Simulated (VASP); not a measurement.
# Electronic density of states of Al

Aluminum (Al) in the cubic space group Fm3̄m; a = 4.005 Å. Calculated in VASP with the SCAN functional (12 × 12 × 12 k-points). The cell was relaxed with SCAN. Zero is the Fermi level.

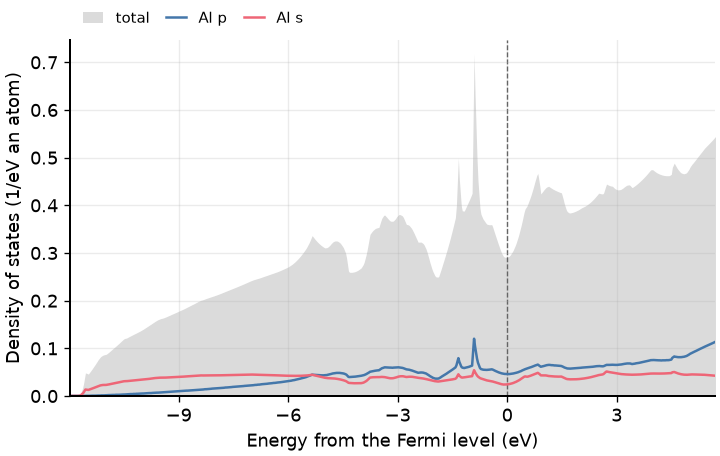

At the Fermi level there are 0.29 states per eV and atom. Free of electron–phonon enhancement, the electronic heat capacity that goes with it has γ = 0.68 mJ/(mol K²). The filled states reach without a break from zero down to about −11.7 eV and hold 3 electrons an atom. What lies between the atoms' spheres is in the total alone.

Run time: 22 s on 2 MPI ranks of Intel Xeon 6975P-C (Granite Rapids), shared host (VASP, SCF and DOS, SCAN, Al, 1 atom, k-mesh 12×12×12, cutoff 400 eV).
